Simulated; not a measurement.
# SiC (P6_3mc): vanadium_Si, q = 0, part 2 of 2

Aim: the structure, spin and electronic states of vanadium_Si in SiC (P6_3mc) with charge 0. The model is a cell of 108 host atoms with 1 Si taken out and 1 V put in.

Plane-wave PAW DFT, r2SCAN; relaxation and single points of a defect supercell.

So far: Starting point; Relaxing the atoms, r2SCAN.

### Step 3. Single point on the relaxed structure

Level of this step: plane-wave PAW DFT, r2SCAN; single point of a neutral defect supercell on the structure relaxed with r2SCAN; PAW set soft_1.

Defect states can disperse in a cell of this size, so the energy is taken again at a 2×2×2 shifted mesh, on the relaxed structure. This run also reports how far each state near the gap is spread, and the spin density at the nuclei.

The sampling is now a 2×2×2 shifted mesh.

File q0_M1.point/input.yaml:

```yaml
crystal:
  checkpoint: "../q0_M1.relax.run"
  host: checkpoint
basis:
  ecutwfc: 500
  xc_grid: 2
hamiltonian:
  xc: r2scan
  pseudopotentials: { kind: paw, paw: { folder: soft_1 } }
kpoints:
  mp_grid: { grid: [2, 2, 2], shift: [0.5, 0.5, 0.5] }
magnetization:
  spin_polarized: true
  initial_magnetization: 1
  spin_locking: { lock_magnetization: hard }
scf:
  occupations: { method: fermi_dirac, width: 0.01 }
  max_iter: 60
output:
  forces: true
  eigenvalues: true
  charged_corrections:
    epsilon: [7.09, 7.09, 7.35]
    static_epsilon: [10.43, 10.43, 10.95]
    defect_position: [0.666667, 0.666667, 0.499722]
  eigenstates: { localisation: true }
  populations: true
  efg: {}
  band_densities: [{ bands: [v1, v1] }, { bands: [c1, c1] }]
  write_density: true
  write_potential: true
  volumetric_format: npy
  elf: true
checkpoint:
  read: "../q0_M1.relax.run"
  write: "../q0_M1.point.run"
  compress: false
  write_wavefunctions: false
  write_every: 100000
```

Command:

```console
$ dft run input.yaml --threads 4 --pin off --max-ram 15073MiB --backend cpu --events-out ev --progress --plain --runs-dir out
```

Numbers of over 12 decimals in the logs are rounded to 6 here.

Output:

```text
[...]
crystal.checkpoint: the structure is that of <dir>, a `relax` run, at its step 5: its result, under r2scan at a charge of 0 e; 108 atoms read, 0 with a starting moment; crystal.structure_sha256 for this input is
[...]
Crystal: 108 atoms, lattice volume = 1116.095 Å³
Basis set: ecut = 500 eV, 28399 PW (Γ), exchange–correlation on 144×144×240 points (8 copies of the dense FFT grid, shifted against one another)
Bands: 329, of which v1, the nominal top of the filled ones, is band 221 counted from 1 (220 counted from 0)
Symmetry: 1 space group operations
[...]
k-points: 4 of 8 (time reversal used)
[...]
Stability of the state it starts from, as read at its close in the collinear treatment: not read, because the mixer in use, unlike msr1, does not test its closes by its own steps (another_mixer); its run was given moments
Starting moments: Σ|m| = 1 μB on 108 of 108 sites; this step starts from the density that it was given
[...]
SCF iter  10: F=-50407.779365 eV  HF=-50407.779365 eV  |F-HF|=1.59e-8  |Δ(HF+E_count)|=   4.84e-8  Δρ=1.08e-6 (↑8.29e-7 ↓1.08e-6)  dr2=2.52e-8  dr2_τ=3.26e-10  dr2_m=1.01e-9  M=1.000 μB ∫|m|=1.300 μB  ethr=2.27e-11  ⟨swp⟩=11.9  Hψ=15024  notcnv=0
SCF 1 converged in 10 iterations: F = -50407.779365 eV  dr2 = 2.52e-8
[...]
this state was not tested for a lower state beside it, because the mixer in use, unlike msr1, does not test its closes by its own steps (another_mixer; see scf.mixing.algorithm and scf.lower_state_search)
SCF converged after 10 iterations
Magnetization: 1.0000 μB (221.0000 up, 220.0000 down)
Absolute magnetization: 1.3001 μB (∫|ρ↑−ρ↓|, with the PAW one-centre terms)
[...]
Per-site moments (μB) at R_I (Å): [(3.2647563182707265e-7, 0.776245), (1.956119122439796e-5, 0.775726), (0.000244934, 0.776626), [... 105 left out ...]
Free energy (F): -50407.779365 eV
[...]
Internal energy: -50407.779365 eV  (E = F + TS)
E sigma→0 (E₀):  -50407.779365 eV
Fermi energy:    10.891848 (↑ 10.891848, ↓ 10.554503) eV
[...]
--- Forces (eV/Å), atoms counted from 1 ---
  atom   1  Si     0.03945416    -0.02281014     0.03497014
  atom   2  Si    -0.04118626     0.03491861     0.03087860
  [... 2 atoms left out ...]
  atom   5  Si    -0.07663411    -0.08744199    -0.01279110
  [... 23 atoms left out ...]
  atom  29  Si     0.11755881    -0.03640097    -0.00949235
  [... 23 atoms left out ...]
  atom  53  Si     0.03969234     0.10150205    -0.02167492
  [... 5 atoms left out ...]
  atom  59  C     -0.25878901    -0.07464912    -0.10981219
  [... 3 atoms left out ...]
  atom  63  Si     0.03106227    -0.01396493     0.01043215
  [... 7 atoms left out ...]
  atom  71  C     -0.13777420     0.06175843    -0.03375528
  [... 17 atoms left out ...]
  atom  89  Si     0.08539965    -0.08264580    -0.01600788
  [... 11 atoms left out ...]
  atom 101  V      0.24491217    -0.15177940     0.16281504
  [... 2 atoms left out ...]
  atom 104  C      0.07670326    -0.02927516    -0.09992876
  [... 2 atoms left out ...]
  atom 107  C     -0.06161083     0.25660676    -0.12670890
  [... 1 atom left out ...]
  max |Σ_I F_I| component: 7.89e-2 eV/Å
--- PAW observables at the nuclei: V_zz in 10²¹ V/m², potentials from the cell's mean, atoms counted from 1 ---
  [... 8 lines on atoms farther from the defect left out ...]
  atom   5  Si V_zz =    +0.754744   η = 0.3030   by run symmetry: allowed
            electrostatic potential = -1361.407321 V   contact ρ = 12850.782240 e/Å³   contact ρ_s (e/Å³): all electrons +0.000353, valence +0.000469
  [... 46 lines on atoms farther from the defect left out ...]
  atom  29  Si V_zz =    -0.383310   η = 0.0595   by run symmetry: allowed
[...]
atom  53  Si V_zz =    +0.751031   η = 0.2807   by run symmetry: allowed
[...]
atom  59  C  V_zz =    -0.950501   η = 0.5600   by run symmetry: allowed
[...]
atom  63  Si V_zz =    +0.748782   η = 0.3398   by run symmetry: allowed
[...]
atom  71  C  V_zz =    -1.041195   η = 0.4451   by run symmetry: allowed
[...]
atom  89  Si V_zz =    -0.378824   η = 0.0210   by run symmetry: allowed
[...]
atom 101  V  V_zz =    +7.231142   η = 0.2689   by run symmetry: allowed
[...]
atom 104  C  V_zz =    -1.009998   η = 0.4402   by run symmetry: allowed
[...]
atom 107  C  V_zz =    -0.953407   η = 0.5571   by run symmetry: allowed
[...]
--- Band table (eV; the first three rows and the last of 8) ---
[...]
[... further k-points left out ...]
--- Löwdin populations: 108 sites ---
  site symbol       q [e]    m [muB]
     0     Si      2.9326     0.0000
     1     Si      2.9342     0.0001
  [... 2 atoms left out ...]
     4     Si      2.9570     0.0007
  [... 23 atoms left out ...]
    28     Si      2.9576     0.0122
  [... 23 atoms left out ...]
    52     Si      2.9569     0.0007
  [... 5 atoms left out ...]
    58      C      4.9890    -0.0360
  [... 3 atoms left out ...]
    62     Si      2.9550     0.0009
  [... 7 atoms left out ...]
    70      C      4.9880    -0.0364
  [... 17 atoms left out ...]
    88     Si      2.9577     0.0124
  [... 11 atoms left out ...]
   100      V     11.8084     1.0390
  [... 2 atoms left out ...]
   103      C      4.9987    -0.0293
  [... 2 atoms left out ...]
   106      C      4.9892    -0.0361
  [... 1 atom left out ...]
  spilling = 0.009932 (of n_electrons = 441.000000)
--- Band densities, each state counted as filled ---
  window                                       electrons  max residual (eV)  cut levels
  bands: [v1, v1]                    1.000000 + 1.000000             1.3e-4           0
  bands: [c1, c1]                    1.000000 + 1.000000             1.2e-4           0
```

Elapsed: 8.5 min, on 4 threads of Arm Neoverse V1, shared host; peak memory 9.2 GiB; 32 min of CPU time.

Reading the cycles: dr2 is the Hartree energy of the density residual (eV), the measure of convergence; HF is the Harris–Foulkes estimate of the energy, which meets the free energy F at convergence.

Under r2SCAN at a 2×2×2 shifted mesh the largest force component on this structure is 0.26 eV/Å, so it isn't at rest in these settings.

From eigenstates.tsv, first k-point; energies on the run's zero. The participation number counts the atoms that a state is spread over, of 108; bands count from 0.

| spin | band | energy (eV) | occupation | participation | largest share on | share |
| --- | --- | --- | --- | --- | --- | --- |
| down | 214 | 8.761 | 1.00 | 59.3 | C71 | 0.05 |
| down | 215 | 8.825 | 1.00 | 70.3 | C8 | 0.03 |
| down | 216 | 8.961 | 1.00 | 74.1 | V101 | 0.03 |
| down | 217 | 8.986 | 1.00 | 75.1 | C34 | 0.02 |
| down | 218 | 9.047 | 1.00 | 77.6 | C103 | 0.02 |
| down | 219 | 9.178 | 1.00 | 80.5 | C10 | 0.02 |
| down | 220 | 11.972 | 0.00 | 2.5 | V101 | 0.62 |
| down | 221 | 12.042 | 0.00 | 22.0 | V101 | 0.19 |
| down | 222 | 12.164 | 0.00 | 24.2 | V101 | 0.18 |
| down | 223 | 12.432 | 0.00 | 18.6 | V101 | 0.21 |
| down | 224 | 12.531 | 0.00 | 39.0 | V101 | 0.12 |
| up | 215 | 8.817 | 1.00 | 70.0 | C8 | 0.03 |
| up | 216 | 8.945 | 1.00 | 75.3 | V101 | 0.03 |
| up | 217 | 8.975 | 1.00 | 75.7 | C94 | 0.02 |
| up | 218 | 9.041 | 1.00 | 76.5 | C103 | 0.02 |
| up | 219 | 9.171 | 1.00 | 79.7 | C10 | 0.02 |
| up | 220 | 10.588 | 1.00 | 2.1 | V101 | 0.69 |
| up | 221 | 11.351 | 0.00 | 2.1 | V101 | 0.69 |
| up | 222 | 11.864 | 0.00 | 12.4 | V101 | 0.26 |
| up | 223 | 12.001 | 0.00 | 11.6 | V101 | 0.27 |
| up | 224 | 12.444 | 0.00 | 16.6 | V101 | 0.23 |
| up | 225 | 12.485 | 0.00 | 43.9 | V101 | 0.11 |

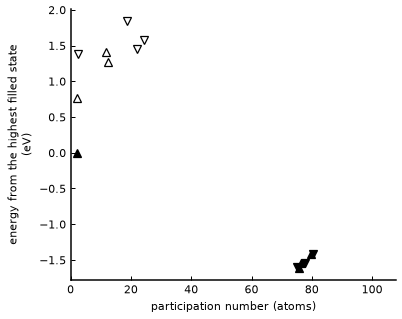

States next to the filling edge at the first k-point: energy against spread. Filled marks are occupied, open marks empty; triangles up and down are the spins.

Under r2SCAN at the first k-point of a 2×2×2 shifted mesh, the highest filled state is spin up, spread over 2 of 108 atoms, and the lowest empty one, 0.76 eV above it, is spin up, spread over 2 of 108 atoms.

Löwdin populations of the atoms near the centre, and their excess over far atoms of the same element, which can also hold differences between inequivalent host sites (the log counts sites from 0):

| atom | distance from the centre (Å) | electrons | excess |
| --- | --- | --- | --- |
| V101 | 0.03 | 11.808 | - |
| C59 | 1.94 | 4.989 | 0.012 |
| C107 | 1.95 | 4.989 | 0.012 |
| C71 | 1.97 | 4.988 | 0.011 |
| C104 | 1.97 | 4.999 | 0.021 |
| Si53 | 3.07 | 2.957 | 0.015 |
| Si89 | 3.08 | 2.958 | 0.016 |
| Si29 | 3.08 | 2.958 | 0.016 |

The largest moments in the atoms' spheres: V101 0.75, C71 -0.02, C107 -0.02, C59 -0.02, C104 -0.02, Si77 0.00 μB.

Contact couplings A = (2/3) μ0 ge μB gN μN ρs / (2S h), for each element's most abundant magnetic isotope:

| atom | isotope | distance from the centre (Å) | contact spin density (e/Å³) | A (MHz) |
| --- | --- | --- | --- | --- |
| V101 | 51V | 0.03 | -0.360 | -62.9 |
| Si99 | 29Si | 3.10 | 0.215 | -28.4 |
| Si51 | 29Si | 3.10 | 0.212 | -28.0 |
| Si89 | 29Si | 3.08 | 0.204 | -26.8 |
| Si77 | 29Si | 3.11 | 0.203 | -26.8 |
| Si29 | 29Si | 3.08 | 0.200 | -26.3 |
| Si65 | 29Si | 3.10 | 0.199 | -26.2 |
| C107 | 13C | 1.95 | -0.0956 | -15.9 |
| C59 | 13C | 1.94 | -0.0953 | -15.9 |
| C71 | 13C | 1.97 | -0.0917 | -15.3 |

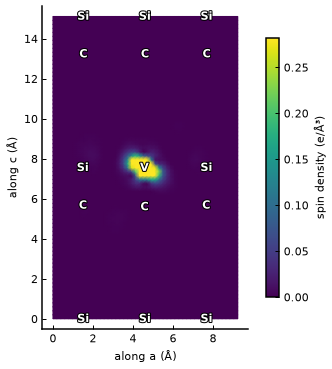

Spin density in the ac plane at fractional y = 0.667, through the centre, with atoms of Si and C and V within 0.45 Å of it.

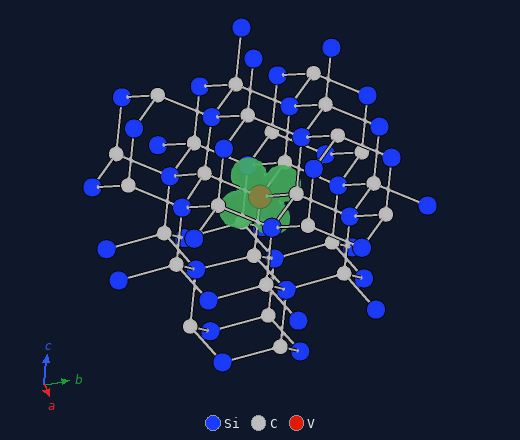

Surface of spin density = 0.031 e/Å³, which holds about 70 % of the integral of its size. Atoms within 5.5 Å of the centre are drawn.

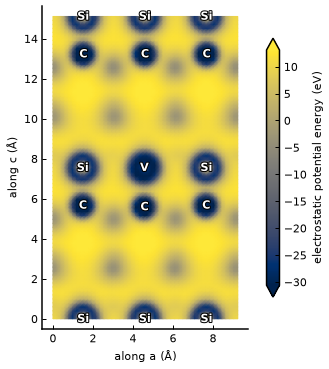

Electrostatic potential energy in the ac plane at fractional y = 0.667, through the centre, with atoms of Si and C and V within 0.45 Å of it. With pseudopotentials it is smooth inside the atoms' cores, unlike the true potential.

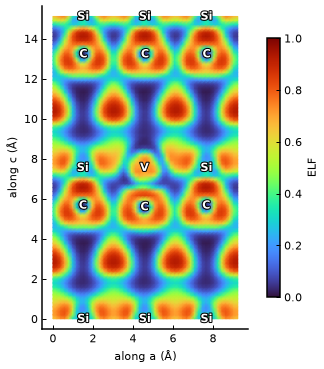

ELF in the ac plane at fractional y = 0.667, through the centre, with atoms of Si and C and V within 0.45 Å of it. It is the smooth field of the valence electrons, not physical close to the nuclei.

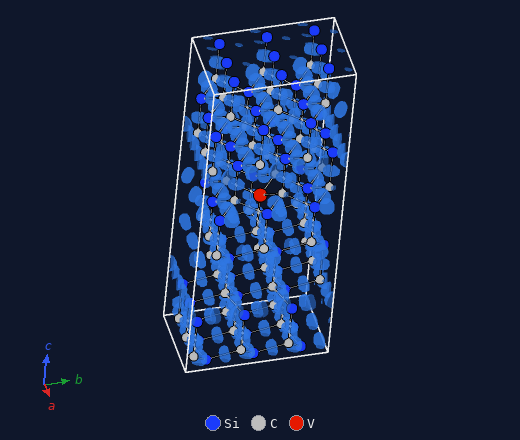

Surface of ELF = 0.85.

From the caveats of place-levels on the r2SCAN run of this state at a 2×2×2 shifted mesh, each cut to its opening words:

- charge 0 (1 μB): flagged: stability check not made

### Step 4. Summary of results

```
charge                                                                 : 0
total moment                                                           : 1.00 μB, locked in the input
energy gained in the first finished relaxation of this state as set up : 3.86 eV, from the randomly displaced start
largest displacement from the ideal sites                              : 0.08 Å
neighbours of V101                                                     : C 1.95, C 1.96, C 1.97, C 1.97, Si 3.08, Si 3.08, Si 3.08, Si 3.08, Si 3.09, Si 3.09, Si 3.09, Si 3.09, Si 3.10, Si 3.10 Å
move of V101 off its site                                              : 0.03 Å
highest filled state at the first k-point                              : spin up, spread over 2 of 108 atoms
lowest empty state at the first k-point                                : 0.76 eV above it, spin up, spread over 2 of 108 atoms
largest moment in an atom's sphere                                     : 0.75 μB on V101
```

At charge 0 the cell relaxes by 3.86 eV from its start (a figure that depends in part on that start) in its first finished relaxation; after the last one (r2SCAN) atoms stand up to 0.08 Å from the ideal sites; at the first k-point the highest filled state is spread over 2 of 108 atoms and the lowest empty one lies 0.76 eV above it. place-levels (r2SCAN) holds charge 0 at 1 μB, and puts (+1/0) at 1.04 eV and (0/−1) at 1.79 eV above the valence top, with a gap of 2.37 eV. The energy fell by 3.859 eV from the randomly displaced start; against the sites as typed, C104 ends farthest off, by 0.08 Å, once the mean shift is taken out. Keep in mind: r2SCAN makes the gap too small and tends to spread out bound carriers; force components of up to 0.26 eV/Å remain in a run at the final settings.

[Logs are printed without paths, hosts, clocks, repeated set-up lines and the standing remarks that a program may print on its own settings, such as how far it seeks lower states.]

[Hosts, paths, dates, database ids (printed as entryN), source tags and the programs' standing remarks are cut or masked in the printed files.]

[A defect's name tells the site on which it was built; relaxed atoms can leave that site.]

[For some hosts the program warned that the k-mesh of the response run may be too coarse for force constants and the static dielectric constant; such warnings are not shown here.]
